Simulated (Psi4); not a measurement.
# CO2 (carbon dioxide) at HF/3-21G

Aim: the vertical ionisation energy of CO2 (carbon dioxide) at HF/3-21G, from 2 runs. 

The results are computed with Psi4 1.11.

**Measured values to compare with.**

NIST CCCBDB quotes, for the gas: vertical ionisation energy 13.78 eV.

How close the calculation comes is told below.

## 1. Starting point

The species is CO2 (3 atoms), meant as a singlet with charge 0. As SMILES, `O=C=O`. The shape is that of a PBE0-D4/def2-TZVP optimisation.

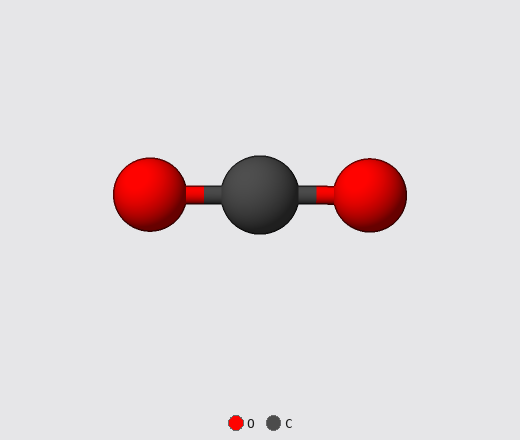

The structure, seen from a chosen angle (oxygen red, carbon dark grey).

## 2. The energy at HF/3-21G

Input file job.json:

```json
{
 "schema_name": "qcschema_input",
 "schema_version": 1,
 "molecule": {
  "schema_name": "qcschema_molecule",
  "schema_version": 2,
  "symbols": ["O", "C", "O"],
  "geometry": [0.70226002, -2.06339196, 0.16673054, 0.00022677, 9.449e-05, 0.00013228, -0.70250569, 2.06329747, -0.16684392],
  "molecular_charge": 0,
  "molecular_multiplicity": 1,
  "fix_symmetry": "c1",
  "fix_com": true,
  "fix_orientation": true
 },
 "driver": "energy",
 "model": {
  "method": "hf",
  "basis": "3-21G"
 },
 "keywords": {
  "puream": true,
  "e_convergence": 1e-09,
  "d_convergence": 1e-08,
  "scf_type": "pk",
  "scf_properties": ["QUADRUPOLE", "WIBERG_LOWDIN_INDICES", "MULLIKEN_CHARGES"]
 }
}
```

Run with:

```bash
$ psi4 --qcschema job.json -n 1 --memory 2200MB
```

stdout:

```text
[...]
  Running in c1 symmetry.
[...]
  Nuclear repulsion =   58.554711799711960
[...]
  Multiplicity = 1
[...]
  Nalpha       = 11
  Nbeta        = 11
[...]
    Number of basis functions: 27
[...]
   @RHF iter   1:  -186.46870363713307   -5.64437e-01   1.79997e-02 DIIS/ADIIS
[...]
   @RHF iter  10:  -186.56125294772232   -5.68434e-13   2.15266e-09 DIIS
[...]
    Orbital Energies [Eh]
    ---------------------
    Doubly Occupied:
       1A    -20.559378     2A    -20.558024     3A    -11.422570
       4A     -1.548474     5A     -1.502640     6A     -0.772101
       7A     -0.721904     8A     -0.721748     9A     -0.721748
      10A     -0.521437    11A     -0.521437
[...]
  @RHF Final Energy:  -186.56125294772232
   => Energetics <=
    Nuclear Repulsion Energy =             58.5547117997119599
    One-Electron Energy =                -371.0890083948354459
    Two-Electron Energy =                 125.9730436474011412
    Total Energy =                       -186.5612529477223234
[...]
 Multipole Moments:
 ------------------------------------------------------------------------------------
     Multipole            Electronic (a.u.)      Nuclear  (a.u.)        Total (a.u.)
 ------------------------------------------------------------------------------------
 L = 1.  Multiply by 2.5417464519 to convert [e a0] to [Debye]
 Dipole X            :          0.0008678           -0.0006047            0.0002631
 Dipole Y            :          0.0003091           -0.0001890            0.0001202
 Dipole Z            :          0.0002568           -0.0001134            0.0001434
 Magnitude           :                                                    0.0003228
 L = 2.  Multiply by 1.3450342976 to convert [e a0^2] to [Debye ang]
 Quadrupole XX       :        -19.1250688            7.8934673          -11.2316014
 Quadrupole XY       :         24.7836786          -23.1881270            1.5955515
[...]
  Mulliken Charges: (a.u.)
   Center  Symbol    Alpha    Beta     Spin     Total
       1     O     4.27068  4.27068  0.00000 -0.54135
       2     C     2.45865  2.45865  0.00000  1.08270
       3     O     4.27067  4.27067  0.00000 -0.54135
   Total alpha = 11.00000, Total beta = 11.00000, Total charge =  0.00000
  Wiberg Bond Indices using Orthogonal Lowdin Orbitals:
[...]
```

The result, in JSON:

```text
{
 "driver": "energy",
 "model": {
  "method": "hf",
  "basis": "3-21G"
 },
 "success": true,
 "return_result": -186.56125294772232,
 "properties": {
  "calcinfo_nbasis": 27,
  "calcinfo_nmo": 27,
  "calcinfo_nalpha": 11,
  "calcinfo_nbeta": 11,
  "calcinfo_natom": 3,
  "nuclear_repulsion_energy": 58.55471179971196,
  "return_energy": -186.56125294772232,
  "scf_one_electron_energy": -371.08900839483545,
  "scf_two_electron_energy": 125.97304364740114,
  "scf_dipole_moment": [0.0002630888144240784, 0.0001201629386404085, 0.00014343000529023868],
  "scf_total_energy": -186.56125294772232,
  "scf_iterations": 10
 }
}
```

Run time: 4.5 s. Hardware: 1 thread of Intel Xeon at 2.50GHz (Skylake/Cascade Lake), shared host; peak memory 0.18 GiB.

## 3. The doublet cation at the same level

Input file co2.xyz:

```xyz
3
CO2
O      0.371620    -1.091900     0.088230
C      0.000120     0.000050     0.000070
O     -0.371750     1.091850    -0.088290
```

Input file calc.py:

```python
import psi4

psi4.set_memory('2200 MB')
psi4.set_num_threads(1)
psi4.set_output_file('psi4.out', False)

with open('co2.xyz') as f:
    atoms = ''.join(f.readlines()[2:])
mol = psi4.geometry('1 2\n' + atoms + 'symmetry c1')

psi4.set_options({
    'reference': 'uhf',
    'puream': True,
    'e_convergence': 1e-09,
    'd_convergence': 1e-08,
    'scf_type': 'pk',
    'maxiter': 100,
})

E, wfn = psi4.energy('scf/3-21G', molecule=mol, return_wfn=True)
psi4.oeprop(wfn, 'WIBERG_LOWDIN_INDICES', 'MAYER_INDICES', 'LOWDIN_CHARGES', title='SCF')
print(f'scf/3-21G energy: {E:.10f} Eh')
```

Run with:

```bash
$ python calc.py
```

psi4.out:

```text
[...]
  Running in c1 symmetry.
[...]
  Nuclear repulsion =   58.554711849314685
[...]
  Multiplicity = 2
[...]
  Nalpha       = 11
  Nbeta        = 10
[...]
    Number of basis functions: 27
[...]
   @UHF iter   1:  -185.99041995575877   -8.61533e-02   1.58430e-02 DIIS/ADIIS
[...]
   @UHF iter  14:  -186.11523662976870   -3.12639e-13   6.71425e-09 DIIS
[...]
   @S^2 Observed:                9.533863548E-01
[...]
    Orbital Energies [Eh]
    ---------------------
    Alpha Occupied:
       1A    -21.027455     2A    -21.026109     3A    -11.778562
       4A     -1.979182     5A     -1.954414     6A     -1.178055
       7A     -1.156368     8A     -1.143161     9A     -1.114888
      10A     -1.035272    11A     -0.964786
    Alpha Virtual:
      12A     -0.156455    13A     -0.148567    14A     -0.055149
      15A      0.356435    16A      0.538122    17A      0.547156
      18A      0.829311    19A      0.923837    20A      1.285738
      21A      1.333032    22A      1.430078    23A      1.472266
      24A      1.514806    25A      1.559651    26A      2.910809
[...]
  @UHF Final Energy:  -186.11523662976870
   => Energetics <=
    Nuclear Repulsion Energy =             58.5547118493146854
    One-Electron Energy =                -362.2211883619526702
    Two-Electron Energy =                 117.5512398828692824
    Total Energy =                       -186.1152366297687024
  UHF NO Occupations:
  HONO-2 :    9  A 1.9963545
  HONO-1 :   10  A 1.8997070
[...]
 Multipole Moments:
 ------------------------------------------------------------------------------------
     Multipole            Electronic (a.u.)      Nuclear  (a.u.)        Total (a.u.)
 ------------------------------------------------------------------------------------
 L = 1.  Multiply by 2.5417464519 to convert [e a0] to [Debye]
 Dipole X            :          0.0002568           -0.0000006            0.0002562
 Dipole Y            :          0.0000834           -0.0000002            0.0000832
 Dipole Z            :          0.0000000           -0.0000000            0.0000000
 Magnitude           :                                                    0.0002694
[...]
```

Standard output:

```text
scf/3-21G energy: -186.1152366298 Eh
```

Wall time 4.8 s (1 thread of Intel Xeon at 2.50GHz (Skylake/Cascade Lake), shared host); peak memory 0.18 GiB.

## 4. What came out

Level: HF/3-21G.

| quantity | value |
| --- | --- |
| singlet CO2: total energy | -186.56125 Eh |
| singlet CO2: dipole moment | 0.00 D |
| singlet CO2: HOMO energy | -14.19 eV |
| singlet CO2: LUMO energy | 5.72 eV |
| singlet CO2: HOMO–LUMO gap | 19.91 eV |
| doublet cation: total energy | -186.11524 Eh |
| doublet cation: HOMO energy (highest over α and β) | -24.51 eV |
| doublet cation: LUMO energy (lowest over α and β) | -10.24 eV |
| doublet cation: ⟨S²⟩ | 0.953 |
| vertical ionisation energy (to the doublet cation) | 12.137 eV |

**Reading.** The vertical ionisation energy comes to 12.14 eV (280 kcal/mol). The negative HOMO energy of the first species, 14.19 eV, lies 2.05 eV above that difference. The measured vertical value is 13.78 eV (NIST CCCBDB): this level is 1.64 eV (12 %) too low. Mulliken charges (singlet CO2) run from -0.54 on O1 to +1.08 on C2. ⟨S²⟩ (doublet cation) is 0.95 where a pure doublet has 0.75: the reference is spin-contaminated.
